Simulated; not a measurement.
# The self-interstitial Zn_i (6-fold void) in ZnO (P6_3mc) at charge +1, part 2 of 2

How does the lattice of ZnO (P6_3mc) respond to Zn_i (6-fold void) at charge +1, and which states lie at the filling edge? The model is a cell of 72 host atoms with 1 Zn put in.

Plane-wave PAW DFT, r2SCAN; relaxation and single points of a defect supercell at fixed charge in a uniform background.

So far: The starting structure; Relaxing the atoms, r2SCAN.

### 2. Relaxing the atoms, r2SCAN (continued)

Level of this step: plane-wave PAW DFT, r2SCAN; relaxation of all atoms of a defect supercell at fixed charge in a uniform background; PAW set soft_1.

Step by step:

```csv
step,energy less that of the first step (eV),largest force component (eV/Å)
1,0.0000,12.3512
2,-4.8776,4.7863
3,-6.8100,1.4315
4,-7.2435,0.9358
5,-7.4515,0.5575
6,-7.5359,0.0464
7,-7.5359,0.0462
8,-7.5394,0.0094
```

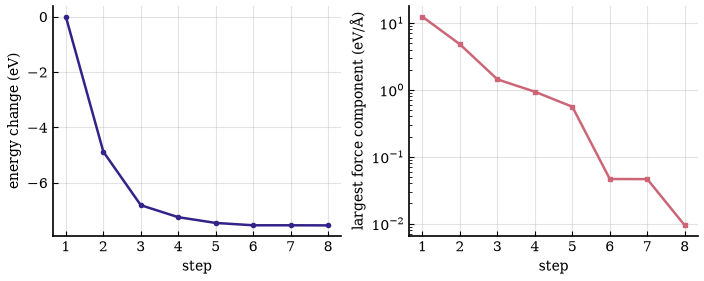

Energy and largest force along the relaxation.

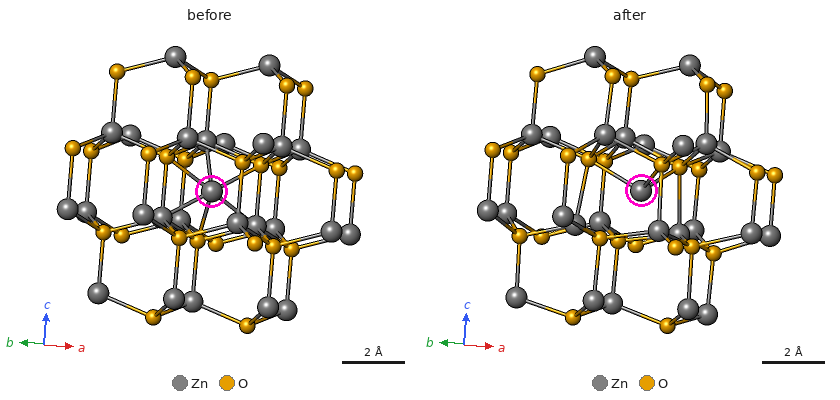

Before and after: the atoms that start within 5 Å of the centre. Zn73, which moves most, is ringed if it is among them.

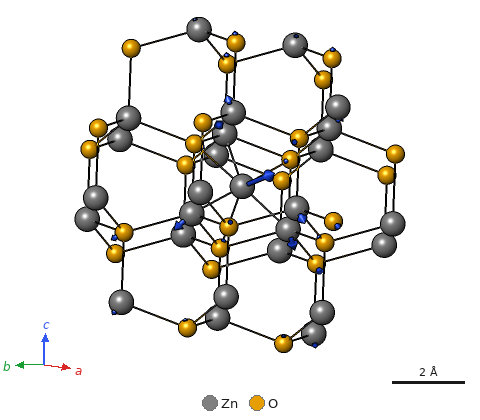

Displacements in the relaxation from the typed sites near the centre, exaggerated, the mean shift taken out; the longest in the cell stands for 0.86 Å.

The atoms that moved most (Å, from the sites as typed, ahead of the random displacement, the mean shift of all atoms taken out):

```csv
atom,dx,dy,dz,length
Zn73,0.005,-0.858,0.087,0.863
Zn65,0.172,0.104,-0.204,0.286
Zn41,-0.169,0.101,-0.199,0.280
Zn33,0.000,-0.173,-0.195,0.261
Zn70,-0.002,0.158,0.158,0.224
Zn62,0.127,-0.057,0.153,0.207
Zn38,-0.124,-0.055,0.152,0.204
O20,0.100,0.073,-0.075,0.145
```

The largest force component ends at 0.0094 eV/Å, within the tolerance of 0.02 eV/Å. The energy fell by 7.54 eV, counted from the randomly displaced start.

Neighbours of Zn73 at the end:

```csv
atom,distance (Å)
O67,2.000
O43,2.002
O35,2.006
Zn65,2.419
Zn41,2.421
Zn33,2.424
O68,2.450
O60,2.470
O36,2.481
```

### 3. Single point on the relaxed structure

The relaxed structure is kept and the sampling changed to a 2×2×2 shifted mesh. This run also reports how far each state near the gap is spread, and the spin density at the nuclei.

The sampling is now a 2×2×2 shifted mesh.

The input, qp1_M1.point/input.yaml:

```yaml
crystal:
  checkpoint: "../qp1_M1.relax.run"
  host: checkpoint
total_charge: 1
basis:
  ecutwfc: 500
  xc_grid: 2
hamiltonian:
  xc: r2scan
  pseudopotentials: { kind: paw, paw: { folder: soft_1 } }
kpoints:
  mp_grid: { grid: [2, 2, 2], shift: [0.5, 0.5, 0.5] }
magnetization:
  spin_polarized: true
  initial_magnetization: 1
  spin_locking: { lock_magnetization: hard }
scf:
  occupations: { method: fermi_dirac, width: 0.01 }
  max_iter: 80
output:
  forces: true
  eigenvalues: true
  charged_corrections:
    epsilon: [5.3, 5.3, 5.34]
    static_epsilon: [10.07, 10.07, 10.93]
    defect_position: [0.719085, 0.771503, 0.345078]
  eigenstates: { localisation: true }
  populations: true
  efg: {}
checkpoint:
  read: "../qp1_M1.relax.run"
  write: "../qp1_M1.point.run"
  compress: false
  write_wavefunctions: false
  write_every: 100000
```

On the command line:

```sh
$ dft run input.yaml --threads 4 --pin off --max-ram 15073MiB --backend cpu --events-out ev --progress --plain --runs-dir out
```

Numbers of over 12 decimals in the logs are rounded to 6 here.

Output:

```text
[...]
crystal.checkpoint: the structure is that of <dir>, a `relax` run, at its step 8: its result, under r2scan at a charge of 1 e; 73 atoms read, 0 with a starting moment; crystal.structure_sha256 for this input is
[...]
Crystal: 73 atoms, lattice volume = 850.248 Å³
Basis set: ecut = 500 eV, 21561 PW (Γ), exchange–correlation on 144×144×160 points (8 copies of the dense FFT grid, shifted against one another)
Bands: 403, of which v1, the nominal top of the filled ones, is band 330 counted from 1 (329 counted from 0)
Symmetry: 1 space group operations
[...]
k-points: 4 of 8 (time reversal used)
[...]
Stability of the state it starts from, as read at its close in the collinear treatment: not read, because the mixer in use, unlike msr1, does not test its closes by its own steps (another_mixer); its run was given moments
Starting moments: Σ|m| = 1 μB on 73 of 73 sites; this step starts from the density that it was given
[...]
SCF iter  10: F=-143549.063188 eV  HF=-143549.063188 eV  |F-HF|=3.29e-9  |Δ(HF+E_count)|=   5.50e-8  Δρ=1.35e-6 (↑1.35e-6 ↓1.35e-6)  dr2=3.78e-8  dr2_τ=3.13e-10  dr2_m=4.80e-10  M=1.000 μB ∫|m|=1.027 μB  ethr=1.52e-11  ⟨swp⟩=4.0  Hψ=9708  notcnv=0
SCF 1 converged in 10 iterations: F = -143549.063188 eV  dr2 = 3.78e-8
[...]
this state was not tested for a lower state beside it, because the mixer in use, unlike msr1, does not test its closes by its own steps (another_mixer; see scf.mixing.algorithm and scf.lower_state_search)
SCF converged after 10 iterations
Magnetization: 1.0000 μB (330.0000 up, 329.0000 down)
Absolute magnetization: 1.0457 μB (∫|ρ↑−ρ↓|, with the PAW one-centre terms)
[...]
Per-site moments (μB) at R_I (Å): [(0.00132019, 0.805577), (0.00126915, 0.809860), (0.011587, 0.811253), [... 70 left out ...]
Free energy (F): -143549.063188 eV
[...]
Internal energy: -143549.063188 eV  (E = F + TS)
E sigma→0 (E₀):  -143549.063188 eV
Fermi energy:    9.291572 (↑ 9.929402, ↓ 8.083653) eV
[...]
--- Forces (eV/Å), atoms counted from 1 ---
  atom   1  Zn    -0.02144654     0.00835746     0.01061717
  atom   2  Zn     0.00976457    -0.00495078     0.00980128
  [... 32 atoms left out ...]
  atom  35  O     -0.00821389     0.05349066    -0.03312476
  atom  36  O      0.05799503     0.03839189     0.03808197
  [... 4 atoms left out ...]
  atom  41  Zn    -0.02304613     0.01082786    -0.01896918
  [... 1 atom left out ...]
  atom  43  O      0.03669571    -0.02413102    -0.04482786
  [... 16 atoms left out ...]
  atom  60  O     -0.04395671     0.02798933     0.04197889
  [... 4 atoms left out ...]
  atom  65  Zn     0.00976845     0.01554526    -0.00669669
  [... 1 atom left out ...]
  atom  67  O     -0.05585413    -0.02837738    -0.04301048
  atom  68  O     -0.00066106    -0.05429744     0.02901412
  [... 1 atom left out ...]
  atom  70  Zn     0.01655387     0.01922636     0.01874206
  [... 2 atoms left out ...]
  atom  73  Zn     0.00430403    -0.00556941     0.00701198
  max |Σ_I F_I| component: 7.05e-3 eV/Å
--- PAW observables at the nuclei: V_zz in 10²¹ V/m², potentials from the cell's mean, atoms counted from 1 ---
  [... 68 lines on atoms farther from the defect left out ...]
  atom  35  O  V_zz =    +3.175711   η = 0.1255   by run symmetry: allowed
            electrostatic potential = -623.790130 V   contact ρ = 2157.038035 e/Å³   contact ρ_s (e/Å³): all electrons +0.786779, valence +0.774328
  atom  36  O  V_zz =    -2.079265   η = 0.2955   by run symmetry: allowed
[...]
atom  41  Zn V_zz =    -8.023494   η = 0.8733   by run symmetry: allowed
[...]
atom  43  O  V_zz =    +3.247437   η = 0.1273   by run symmetry: allowed
[...]
atom  60  O  V_zz =    -2.128645   η = 0.1937   by run symmetry: allowed
[...]
atom  65  Zn V_zz =    -8.195122   η = 0.8679   by run symmetry: allowed
[...]
atom  67  O  V_zz =    +3.183654   η = 0.1066   by run symmetry: allowed
[...]
atom  68  O  V_zz =    -2.160929   η = 0.2183   by run symmetry: allowed
[...]
atom  70  Zn V_zz =    -6.498267   η = 0.8357   by run symmetry: allowed
[...]
atom  73  Zn V_zz =    +4.567307   η = 0.0339   by run symmetry: allowed
[...]
F Makov-Payne    = n/a  (the rows are of the electrons' constant alone; dft place-levels tells what screens the charge)
[...]
--- Band table (eV; the first three rows and the last of 8) ---
[...]
[... further k-points left out ...]
--- Löwdin populations: 73 sites ---
  site symbol       q [e]    m [muB]
     0     Zn     10.5196     0.0112
     1     Zn     10.5198     0.0092
  [... 32 atoms left out ...]
    34      O      7.3039     0.0170
    35      O      7.3003     0.0179
  [... 4 atoms left out ...]
    40     Zn     10.5681     0.0251
  [... 1 atom left out ...]
    42      O      7.3037     0.0161
  [... 16 atoms left out ...]
    59      O      7.2997     0.0170
  [... 4 atoms left out ...]
    64     Zn     10.5670     0.0238
  [... 1 atom left out ...]
    66      O      7.3044     0.0169
    67      O      7.2998     0.0179
  [... 1 atom left out ...]
    69     Zn     10.5564     0.0191
  [... 2 atoms left out ...]
    72     Zn     10.6366     0.0529
  spilling = 0.009159 (of n_electrons = 659.000000)
```

The job ended after 7.4 min (4 threads of Arm Neoverse V2, shared host; peak memory 8.3 GiB).

Reading the cycles: dr2 is the Hartree energy of the density residual (eV), the measure of convergence; HF is the Harris–Foulkes estimate of the energy, which meets the free energy F at convergence.

Under r2SCAN at a 2×2×2 shifted mesh the largest force component on this structure is 0.06 eV/Å.

States next to the filling edge at the first k-point, on the run's own zero (eigenstates.tsv). The participation number counts the atoms that a state is spread over, of 73; bands count from 0.

```csv
spin,band,energy (eV),occupation,participation,largest share on,share
down,323,6.696,1.00,52.1,O56,0.04
down,324,6.764,1.00,51.3,O31,0.04
down,325,6.777,1.00,53.1,O16,0.04
down,326,6.788,1.00,48.9,O63,0.05
down,327,6.915,1.00,51.6,O4,0.04
down,328,7.006,1.00,47.0,O7,0.05
down,329,9.606,0.00,62.8,Zn73,0.04
down,330,10.391,0.00,51.6,Zn73,0.06
down,331,10.619,0.00,60.2,Zn46,0.03
down,332,10.826,0.00,65.1,Zn38,0.02
down,333,11.402,0.00,56.9,O7,0.03
up,324,6.747,1.00,51.4,O31,0.04
up,325,6.760,1.00,53.0,O16,0.04
up,326,6.771,1.00,48.6,O63,0.05
up,327,6.898,1.00,51.4,O4,0.04
up,328,6.990,1.00,46.8,O7,0.05
up,329,9.546,1.00,60.1,Zn73,0.05
up,330,10.330,0.00,51.1,Zn73,0.06
up,331,10.581,0.00,60.1,Zn46,0.03
up,332,10.784,0.00,64.4,Zn38,0.02
up,333,11.358,0.00,56.9,O7,0.03
up,334,11.515,0.00,59.4,O63,0.03
```

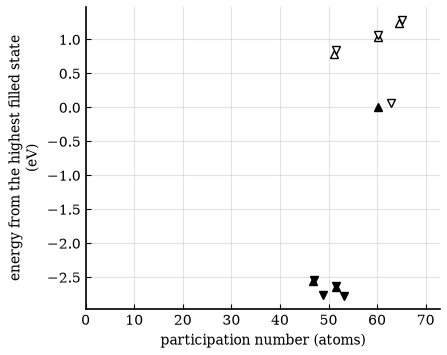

States next to the filling edge at the first k-point: energy against spread. Filled marks are occupied, open marks empty; triangles up and down are the spins.

Valence electrons by atom (Löwdin), nearest atoms first, with the excess over far atoms of the same element, which can also hold differences between inequivalent host sites (the log counts sites from 0):

```csv
atom,distance from the centre (Å),electrons,excess
Zn73,0.86,10.637,0.113
O68,1.83,7.300,-0.013
O43,1.83,7.304,-0.010
O67,1.84,7.304,-0.009
Zn70,2.11,10.556,0.033
Zn41,2.15,10.568,0.044
Zn65,2.16,10.567,0.043
O35,2.83,7.304,-0.009
```

The atoms' spheres hold 0.47 of the 1 μB, none over 0.02 μB.

Isotropic hyperfine couplings from the contact spin densities (Fermi contact term with core polarisation, no dipolar part), the largest:

```csv
atom,isotope,distance from the centre (Å),contact spin density (e/Å³),A (MHz)
Zn73,67Zn,0.86,3.95,164.0
O43,17O,1.83,0.820,-73.7
O35,17O,2.83,0.787,-70.7
O67,17O,1.84,0.775,-69.6
O60,17O,2.86,0.769,-69.1
O68,17O,1.83,0.757,-68.0
O36,17O,2.86,0.748,-67.2
Zn41,67Zn,2.15,1.11,46.2
Zn65,67Zn,2.16,1.05,43.7
Zn33,67Zn,3.15,1.05,43.7
```

From the caveats of place-levels on the r2SCAN run of this state at a 2×2×2 shifted mesh, each cut to its opening words:

- charge +1 (1 μB): how wide its charge is, is not read beside other atoms or cores, and a band state would take no correction
- charge +1 (1 μB): a band-filling correction moves a carrier to the host's band edge, which changes its energy by -0.369 eV
- charge +1 (1 μB): its alignment with the host at atomic sites is doubtful: the mean over the far sites moves by -0.0673 eV from their farther parts to their nearer, more than [...]
- charge +1 (1 μB): its displacements don't fall off away from the defect: farther atoms stand 0.046 Å off the host's places
- charge +1 (1 μB): its moments are held at its close (magnetization.spin_locking), by a field of 0.255 eV a Bohr magneton, and its energy and levels are of the state that this [...]
- charge +1 (1 μB): flagged: stability check not made

### 4. Results

```yaml
charge: +1
total_moment: 1.00 μB, locked in the input
energy_gained_in_the_first_finished_relaxation_of_this_state_as_set_up: 7.54 eV, from the start as set up
largest_displacement_from_the_places_given_at_the_start: 0.86 Å
neighbours_of_zn73: O 2.00, O 2.00, O 2.01, Zn 2.42, Zn 2.42, Zn 2.42, O 2.45, O 2.47, O 2.48 Å
states_at_the_filling_edge: highest filled above lowest empty
```

What this shows: At charge +1 the cell relaxes by 7.54 eV from its start (a figure that depends in part on that start) in its first finished relaxation; after the last one (r2SCAN) atoms stand up to 0.86 Å from the places given at the start. place-levels (r2SCAN) holds charge +1 at 1 μB, and puts (+2/+1) at 1.28 eV (with band filling) and (+1/0) at 1.46 eV (with band filling) above the valence top, with a gap of 1.23 eV. The energy fell by 7.539 eV from the randomly displaced start; against the sites as typed, Zn73 ends farthest off, by 0.86 Å, once the mean shift is taken out. Zn73 ends 0.86 Å from where it was put, so the defect's name tells the start alone. Against a neutral run at the same places, place-levels reads the difference in charge as wide (2.86 Å where it is widest against the cell, wide from 1.46 Å); the carrier so read can be that of either run. Under r2SCAN at a 2×2×2 shifted mesh, the highest filled level lies above the lowest empty one, over k-points or spin channels, under a smearing of 0.01 eV. Under r2SCAN at a 2×2×2 shifted mesh, the place-levels run that reads this state adds a band-filling term of -0.37 eV, which it does where it finds carriers beyond a band edge of the host. Under r2SCAN the spin or a carrier reads as spread out; as far as it is, those hyperfine couplings shrink as the cell grows and aren't those of a centre alone. Keep in mind: r2SCAN makes the gap too small and tends to spread out bound carriers.

[Logs are printed without paths, hosts, clocks, repeated set-up lines and the standing remarks that a program may print on its own settings, such as how far it seeks lower states.]

[Hosts, paths, dates, database ids (printed as entryN), source tags and the programs' standing remarks are cut or masked in the printed files.]

[A defect's name tells the site on which it was built; relaxed atoms can leave that site.]

[For some hosts the program warned that the k-mesh of the response run may be too coarse for force constants and the static dielectric constant; such warnings are not shown here.]
